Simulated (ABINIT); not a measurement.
# TlBr (Pm-3m): G0W0 with ABINIT, start to end, part 2 of 2

How does a plane-wave GW calculation on TlBr (Pm-3m) run from the first input to the gap?

ABINIT 10.8.3; PBE and many-body steps on it, plane waves. Known limits of the many-body steps: not at the basis limit; no spin-orbit coupling; coarse k mesh.

So far. Step 2 (Ground state): The gap is direct, at (0.500, 0.000, 0.000). Step 3 (Bands along the symmetry lines): The gap is 1.863 eV, as in the run before at this level.

## Step 4: Empty states on the mesh, 4×4×4 mesh, 129 bands

Level of this step: DFT, PBE, plane waves, norm-conserving pseudopotentials (ABINIT).

The sums over transitions need many empty states on a uniform mesh; this step solves for them.

run.abi

```
acell 3*1.0 Angstrom
rprim 
  3.980000000000 0.000000000000 0.000000000000
  0.000000000000 3.980000000000 0.000000000000
  0.000000000000 0.000000000000 3.980000000000
ntypat 2
znucl 81 35
natom 2
typat 1 2
xred 
  0.000000000000 0.000000000000 0.000000000000
  0.500000000000 0.500000000000 0.500000000000
pp_dirpath "pseudos"
pseudos "Tl.upf, Br.upf"
ecut 34
ngkpt 4 4 4
nshiftk 1
shiftk 0 0 0
kptopt 1
chksymbreak 0
irdden 1
istwfk *1
nband 129
prtvol 0
optdriver 6
gwr_task "HDIAGO"
paral_kgb 0
occopt 1
indata_prefix "in"
outdata_prefix "out"
tmpdata_prefix "tmp"
```

The run is started by

```bash
OMP_NUM_THREADS=1 mpirun -n 4 abinit run.abi > log
```

Numbers of over 12 decimals in the logs are rounded to 6 here.

Log:

```text
[banner, memory and clock lines left out]
.Version 10.8.3 of ABINIT. v10.8.2 released Aug 2026.

 Symmetries : space group Pm -3 m (#221); Bravais cP (primitive cubic)
[... echo of the input left out ...]
== DATASET  1 ==================================================================
-   mpi_nproc: 4, omp_nthreads: 1 (-1 if OMP is not activated)

--- !DatasetInfo
iteration_state: {dtset: 1, }
dimensions: {natom: 2, nkpt: 10, mband: 129, nsppol: 1, nspinor: 1, nspden: 1, mpw: 4068, }
cutoff_energies: {ecut:  34.0, pawecutdg:  -1.0, }
electrons: {nelect:   3.80000000E+01, charge:   0.00000000E+00, occopt:   1.00000000E+00, tsmear:   1.00000000E-02, }

.Using double precision arithmetic; gwpc =  8

- Reading GS density from: in_DEN

--- Pseudopotential description ------------------------------------------------
- Tl Generated using ONCVPSP code by D. R. Hamann
- 81.00000  21.00000  220201                  znucl, zion, pspdat
12 -101130 3 -1 2026                          pspcod,pspxc,lmax,lloc,mmax
     nproj     2     2     2     1
  pspatm : epsatm=   25.91746799
         --- l  ekb(1:nproj) -->
             0   15.652818    1.765788
             1    7.550351    1.235040
             2    3.870454    0.539641
             3    7.670230
 pspatm: atomic psp has been read  and splines computed

- Br Generated using ONCVPSP code by D. R. Hamann
- 35.00000  17.00000  171031                  znucl, zion, pspdat
12 -101130 2 -1 1098                          pspcod,pspxc,lmax,lloc,mmax
     nproj     2     2     2     0
  pspatm : epsatm=   32.00824270
         --- l  ekb(1:nproj) -->
             0    8.479780    0.885943
             1    5.489786    0.992404
             2   -9.090900   -4.055053
 pspatm: atomic psp has been read  and splines computed

   2.20117701E+03                                ecore*ucvol(ha*bohr**3)

 Total charge density [el/Bohr^3]
)     Maximum=    2.4070E+00  at reduced coord.    0.5250    0.5500    0.5750
)     Minimum=    7.9497E-04  at reduced coord.    0.5000    0.5000    0.5000
   Integrated=    3.8000E+01

 === KS gaps after direct diagonalization ===
 Direct band gap semiconductor
 Fundamental gap:     1.862 (eV)
   VBM:     3.826 (eV) at k: [ 5.0000E-01,  0.0000E+00,  0.0000E+00]
   CBM:     5.688 (eV) at k: [ 5.0000E-01,  0.0000E+00,  0.0000E+00]
 Direct gap:         1.862 (eV) at k: [ 5.0000E-01,  0.0000E+00,  0.0000E+00]

== END DATASET(S) ==============================================================

 -outvars: echo values of variables after computation  --------
           etotal      0.0000000000E+00
            nband         129
             nkpt          10
          spgroup         221
 [... the other variables as echoed above ...]

 Calculation completed.
```

It took 2.3 min on 4 MPI ranks of Arm Neoverse V1, shared host; peak memory 3.7 GiB; 9.2 min of CPU time.

This step gave:

- gap: 1.862 eV
- k of the valence top: 0.5, 0, 0
- k of the conduction bottom: 0.5, 0, 0
- least direct gap: 1.862 eV
- k points computed: 10
- lowest point of the top converged band, above the valence top: 72.2917 eV

On this mesh the gap is 1.862 eV.

## Step 5: Screening, 4×4×4 mesh, 121 bands, screening to 136.1 eV

The RPA dielectric matrix is built and inverted for each q.

This step: RPA screening on PBE, plane waves, norm-conserving pseudopotentials.

Edit run.abi of step 4 so:

```diff
@@ -20,10 +20,11 @@
 chksymbreak 0
-irdden 1
 istwfk *1
-nband 129
-prtvol 0
-optdriver 6
-gwr_task "HDIAGO"
-paral_kgb 0
 occopt 1
+irdwfk 1
+optdriver 3
+nband 121
+ecuteps 5
+inclvkb 2
+awtr 1
+symchi 1
 indata_prefix "in"
```

Log:

```text
.Version 10.8.3 of ABINIT. v10.8.2 released Aug 2026.

 Symmetries : space group Pm -3 m (#221); Bravais cP (primitive cubic)
[... echo of the input left out ...]
== DATASET  1 ==================================================================
-   mpi_nproc: 4, omp_nthreads: 1 (-1 if OMP is not activated)

--- !DatasetInfo
iteration_state: {dtset: 1, }
dimensions: {natom: 2, nkpt: 10, mband: 121, nsppol: 1, nspinor: 1, nspden: 1, mpw: 4068, }
cutoff_energies: {ecut:  34.0, pawecutdg:  -1.0, }
electrons: {nelect:   3.80000000E+01, charge:   0.00000000E+00, occopt:   1.00000000E+00, tsmear:   1.00000000E-02, }

 SCREENING: Calculation of the susceptibility and dielectric matrices

 Based on a program developped by R.W. Godby, V. Olevano, G. Onida, and L. Reining.
 Incorporated in ABINIT by V. Olevano, G.-M. Rignanese, and M. Torrent.
.Using double precision arithmetic ; gwpc =  8

[... cell and pseudopotentials left out ...]
--------------------------------------------------------------------------------

 ==== K-mesh for the wavefunctions ====
 Number of points in the irreducible wedge :    10
[... list of points left out ...]
 Together with 48 symmetry operations and time-reversal symmetry
 yields    64 points in the full Brillouin Zone.

 ==== Q-mesh for the screening function ====
 Number of points in the irreducible wedge :    10
[... list of points left out ...]
 Together with 48 symmetry operations and time-reversal symmetry
 yields    64 points in the full Brillouin Zone.

 setmesh: FFT mesh size selected  =    27x   27x   27
          total number of points  =        19683

 vcoul_init : cutoff-mode = AUXILIARY_FUNCTION
 q-points for optical limit:   1
     1)      0.000010    0.000020    0.000030

- screening: taking advantage of time-reversal symmetry
- Maximum band index for partially occupied states nbvw = 19
- Remaining bands to be divided among processors   nbcw = 102
- Number of bands treated by each node ~25

 Number of electrons calculated from density =   38.0000; Expected =   38.0000
 average of density, n =  0.089318
 r_s =    1.3878
 omega_plasma =   28.8287 [eV]

 calculating chi0 at frequencies [eV] :
  1    0.000000E+00    0.000000E+00
  2    0.000000E+00    2.882866E+01

--------------------------------------------------------------------------------
  q-point number  1        q = ( 0.000000, 0.000000, 0.000000) [r.l.u.]
--------------------------------------------------------------------------------
[... chi0 elements left out ...]
 For q-point:  0.000010 0.000020 0.000030
  dielectric constant =   6.5196
  dielectric constant without local fields =   7.5415

  Average fulfillment of the sum rule on Im[epsilon] for q-point    1 :     63.84  [%]
[... wings left out ...]
  q-point number  2        q = ( 0.250000, 0.000000, 0.000000) [r.l.u.]
--------------------------------------------------------------------------------
[... chi0 elements left out ...]
  Average fulfillment of the sum rule on Im[epsilon] for q-point    2 :     76.92  [%]

 [... 8 further q-points ...]
```

The job ended after 67 s (4 MPI ranks; peak memory 1 GiB; 4.5 min of CPU time).

Numbers from this step:

* ε∞ with local fields, on this mesh, along the program's q direction: 6.520
* the same without local fields: 7.542
* plasma frequency: 28.83 eV
* plane waves in the screening matrix: 251

Local fields lower ε∞ by 14 %. On a Γ-centred mesh this coarse the value itself is usually too large, while a short band sum pulls it down.

## Step 6: Self-energy, 4×4×4 mesh, 121 bands, screening to 136.1 eV

The self-energy is evaluated for the states that the input lists, and the levels follow from it, in one-shot runs by the linearised quasiparticle equation.

This step: G0W0 on PBE, plane waves, norm-conserving pseudopotentials.

Edit run.abi of step 5 so:

```diff
@@ -23,8 +23,17 @@
 irdwfk 1
-optdriver 3
+optdriver 4
 nband 121
+gwcalctyp 0
+ecutsigx 34
+symsigma 1
+nkptgw 2
+kptgw 
+  0.5000000000 0.0000000000 0.0000000000
+  0.0000000000 0.0000000000 0.0000000000
+bdgw 
+  17 22
+  17 21
 ecuteps 5
-inclvkb 2
-awtr 1
-symchi 1
+irdscr 1
+ppmodel 1
 indata_prefix "in"
```

Log:

```text
.Version 10.8.3 of ABINIT. v10.8.2 released Aug 2026.

 Symmetries : space group Pm -3 m (#221); Bravais cP (primitive cubic)
[... echo of the input left out ...]
== DATASET  1 ==================================================================
-   mpi_nproc: 4, omp_nthreads: 1 (-1 if OMP is not activated)

--- !DatasetInfo
iteration_state: {dtset: 1, }
dimensions: {natom: 2, nkpt: 10, mband: 121, nsppol: 1, nspinor: 1, nspden: 1, mpw: 4068, }
cutoff_energies: {ecut:  34.0, pawecutdg:  -1.0, }
electrons: {nelect:   3.80000000E+01, charge:   0.00000000E+00, occopt:   1.00000000E+00, tsmear:   1.00000000E-02, }

 SIGMA: Calculation of the GW corrections

 Based on a program developped by R.W. Godby, V. Olevano, G. Onida, and L. Reining.
 Incorporated in ABINIT by V. Olevano, G.-M. Rignanese, and M. Torrent.
.Using double precision arithmetic ; gwpc =  8

[... cell and pseudopotentials left out ...]
--------------------------------------------------------------------------------

 ==== K-mesh for the wavefunctions ====
 Number of points in the irreducible wedge :    10
[... list of points left out ...]
 Together with 48 symmetry operations and time-reversal symmetry
 yields    64 points in the full Brillouin Zone.

 ==== Q-mesh for screening function ====
 Number of points in the irreducible wedge :    10
[... list of points left out ...]
 Together with 48 symmetry operations and time-reversal symmetry
 yields    64 points in the full Brillouin Zone.

 vcoul_init : cutoff-mode = AUXILIARY_FUNCTION
 q-points for optical limit:   1
     1)      0.000010    0.000020    0.000030
 setmesh: FFT mesh size selected  =    40x   40x   40
          total number of points  =        64000

 Number of electrons calculated from density =   38.0000; Expected =   38.0000
 average of density, n =  0.089318
 r_s =    1.3878
 omega_plasma =   28.8287 [eV]

 === KS Band Gaps ===
  >>>> For spin  1
   Minimum direct gap =   1.8625 [eV], located at k-point      :   0.5000  0.0000  0.0000
   Fundamental gap    =   1.8625 [eV], Top of valence bands at :   0.5000  0.0000  0.0000
                                       Bottom of conduction at :   0.5000  0.0000  0.0000
 SIGMA fundamental parameters:
 PLASMON POLE MODEL  1
 number of plane-waves for SigmaX                 3959
 number of plane-waves for SigmaC and W            251
 number of plane-waves for wavefunctions          3959
 number of bands                                   121
 number of independent spin polarizations            1
 number of spinorial components                      1
 number of k-points in IBZ                          10
 number of q-points in IBZ                          10
 number of symmetry operations                      48
 number of k-points in BZ                           64
 number of q-points in BZ                           64
 number of frequencies for dSigma/dE                 9
 frequency step for dSigma/dE [eV]                0.25
 number of omega for Sigma on real axis              0
 max omega for Sigma on real axis  [eV]           0.00
 zcut for avoiding poles [eV]                     0.10

 EPSILON^-1 parameters (SCR file):
 dimension of the eps^-1 matrix on file            251
 dimension of the eps^-1 matrix used               251
 number of plane-waves for wavefunctions          3959
 number of bands                                   121
 number of q-points in IBZ                          10
 number of frequencies                               2
 number of real frequencies                          1
 number of imag frequencies                          1

 matrix elements of self-energy operator (all in [eV])

 Perturbative Calculation

--- !SelfEnergy_ee
iteration_state: {dtset: 1, }
kpoint     : [   0.500,    0.000,    0.000, ]
spin       : 1
KS_gap     :    1.862
QP_gap     :    3.408
Delta_QP_KS:    1.546
data: !SigmaeeData |
     Band     E0 <VxcDFT>   SigX SigC(E0)      Z dSigC/dE  Sig(E)    E-E0       E
       17   3.024 -14.779 -19.802   2.848   0.795  -0.258 -16.508  -1.730   1.294
       18   3.024 -14.779 -19.802   2.848   0.795  -0.258 -16.508  -1.730   1.294
       19   3.826 -14.940 -18.381   1.713   0.807  -0.239 -16.335  -1.395   2.431
       20   5.688  -9.447  -6.169  -3.098   0.832  -0.201  -9.297   0.150   5.839
       21   9.598 -10.016  -5.523  -3.778   0.825  -0.213  -9.426   0.590  10.187
       22   9.598 -10.016  -5.523  -3.778   0.825  -0.213  -9.426   0.590  10.187

--- !SelfEnergy_ee
iteration_state: {dtset: 1, }
kpoint     : [   0.000,    0.000,    0.000, ]
spin       : 1
KS_gap     :    8.321
QP_gap     :   10.296
Delta_QP_KS:    1.975
data: !SigmaeeData |
     Band     E0 <VxcDFT>   SigX SigC(E0)      Z dSigC/dE  Sig(E)    E-E0       E
       17   2.525 -13.885 -18.874   2.853   0.794  -0.260 -15.580  -1.695   0.830
       18   2.525 -13.885 -18.874   2.853   0.794  -0.260 -15.580  -1.695   0.830
       19   2.525 -13.885 -18.874   2.853   0.794  -0.260 -15.580  -1.695   0.830
       20  10.846  -8.544  -4.214  -3.992   0.828  -0.208  -8.264   0.280  11.126
       21  10.846  -8.544  -4.214  -3.992   0.828  -0.208  -8.264   0.280  11.126

== END DATASET(S) ==============================================================
================================================================================

 -outvars: echo values of variables after computation  --------
           etotal      0.0000000000E+00
            nband         121
             nkpt          10
          spgroup         221
 [... the other variables as echoed above ...]

 Calculation completed.
```

Elapsed: 19 s, on 4 MPI ranks; peak memory 0.96 GiB; 75 s of CPU time.

Numbers from this step:

* G0W0 gap on the points computed: 3.408 eV
* starting gap on the mesh: 1.862 eV
* k of the valence top: 0.5, 0, 0
* k of the conduction bottom: 0.5, 0, 0
* Z at the valence top: 0.807
* Z at the conduction bottom: 0.832
* least direct G0W0 gap on the computed points: 3.408 eV

The gap on the mesh goes from 1.86 eV to 3.41 eV, a correction of +1.55 eV.

Limits: finite bands, cutoff and mesh; no spin-orbit coupling; coarse k mesh. v1 is the top filled band, c1 the lowest empty one. Levels before and after the correction, in eV, zero at the valence-band top of each column:

|  | conduction bottom | valence top |
| --- | --- | --- |
| Kohn-Sham | 1.86 | 0.00 |
| G0W0 | 3.41 | 0.00 |

|  | level | energy (eV) |
| --- | --- | --- |
| Kohn-Sham | (0.5 0 0) v3-v2 | -0.802 |
| Kohn-Sham | (0.5 0 0) v1 | 0.000 |
| Kohn-Sham | (0.5 0 0) c1 | 1.862 |
| Kohn-Sham | (0.5 0 0) c2-c3 | 5.772 |
| G0W0 | (0.5 0 0) v3-v2 | -1.137 |
| G0W0 | (0.5 0 0) v1 | 0.000 |
| G0W0 | (0.5 0 0) c1 | 3.408 |
| G0W0 | (0.5 0 0) c2-c3 | 7.756 |

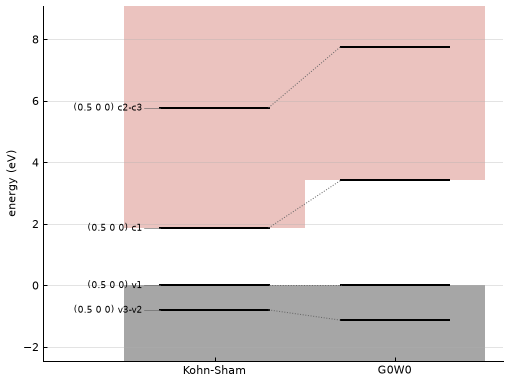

Levels before and after the correction. Shaded: valence and conduction bands.

## Step 7: Where the time went

Times are wall times on 4 MPI ranks of Arm Neoverse V1, shared host, good to a factor of about two.

| step | time | share | memory (GiB) |
| --- | --- | --- | --- |
| ground state | 19 s | 7 % | 0.31 |
| bands along the symmetry lines | 23 s | 9 % | 0.32 |
| empty states on the mesh | 2.3 min | 52 % | 3.7 |
| screening | 67 s | 25 % | 1.0 |
| self-energy | 19 s | 7 % | 0.96 |

## Step 8: Results

| Property | Result |
| --- | --- |
| PBE gap | 1.86 eV, direct |
| G0W0 gap on the mesh | 3.41 eV |
| GW settings | 4×4×4 mesh, 121 bands, screening to 136.1 eV, Godby-Needs plasmon pole |
| known limits | not at the basis limit; no spin-orbit coupling; coarse k mesh |

In words: G0W0 moves the gap on the mesh from 1.86 eV to 3.41 eV (+1.55 eV), with Z of 0.81 and 0.83 at the edges. Local fields lower the RPA ε∞ on this mesh from 7.54 to 6.52; a Γ-centred mesh this coarse tends to raise both, most where the direct gap is narrow, while a short band sum lowers them. Only 2 of the mesh's irreducible points were corrected, so a valley elsewhere could overtake. The dearest step here is «empty states on the mesh». Bands and cutoff are finite, so the gap is not at the basis limit. The miss can reach some tenths of an eV and take either sign; the mesh is an error of its own. In the G0W0 run levels were corrected at 2 k points alone, so a gap called «on the mesh» is the least over those, and an edge elsewhere would be missed. The 4×4×4 mesh is coarse for this cell, which bears on the long-range parts of exchange and screening. Where an edge is built on 6p states of lead, bismuth or thallium, scalar-relativistic gaps usually stand too wide, by a few tenths to over one eV. The many-body steps are scalar-relativistic: spin-orbit coupling is not in them.

[Paths, hosts, dates, memory and timing lines, banners, echoed tables and standing remarks are left out of the program output.]

[Logs are printed without paths, hosts, clocks, repeated set-up lines and the standing remarks that a program may print on its own settings, such as how far it seeks lower states.]

[Runs of the session that timed out or met a known fault of the program may be left out.]

[Hosts, paths, dates, database ids (printed as entryN), source tags and the programs' standing remarks are cut or masked in the printed files.]

[G0W0 gaps are taken among the corrected bands and points alone; a level outside them can change the order at an edge.]

[Where the unnamed code stands beside ABINIT at settings called matched, ABINIT's density can come from a denser mesh and the files from another edition; pairs whose starting gaps differed by over 0.03 eV were left out, so agreement reads better than it is.]
